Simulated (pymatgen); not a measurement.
# LiTi₂O₄: X-ray and neutron lines compared

LiTi₂O₄, monoclinic, space group P2/m (No. 10); a = 4.789 Å, b = 2.931 Å, c = 4.833 Å and β = 90.9° (computed by DFT). The two patterns below are simulations from the same structure, for Cu Kα radiation (1.5418 Å) and neutrons of 1.594 Å (without magnetic scattering). The axis d doesn’t depend on the wavelength, so lines of the same planes stand at the same place.

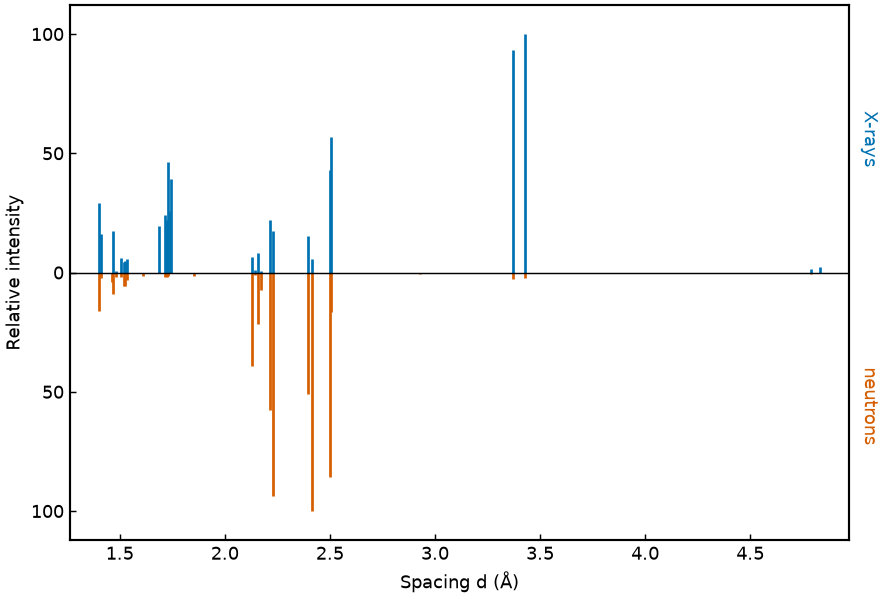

In the range that both cover, (101̄) (d = 3.430 Å) is the strongest line with X-rays and (002) (d = 2.416 Å) with neutrons. (002) goes from 6 % with X-rays to 100 % with neutrons. (101̄) goes from 100 % with X-rays to 2 % with neutrons. X-rays scatter from electrons, so Ti with 22 of them outweighs Li with 3, and the atoms' scattering falls off towards small d. Neutrons scatter from nuclei, without such a fall-off, and with scattering lengths that have nothing to do with the number of electrons: −3.4 fm for Ti, 5.8 fm for O and −1.9 fm for Li. The negative sign of Ti and Li means a phase opposite to that of the other nuclei. Both patterns are scaled to their strongest line in the range shown; lines under about 0.5 % are missing. Whether LiTi₂O₄ takes this structure at room conditions isn't tested here.

Measured cost of the runs behind these results (pymatgen, LiTi2O4), all on 1 thread of Arm Neoverse V2, shared host:

| run | wall time |
| --- | --- |
| X-ray powder pattern | 1.2 s |
| neutron powder pattern | 1.2 s |
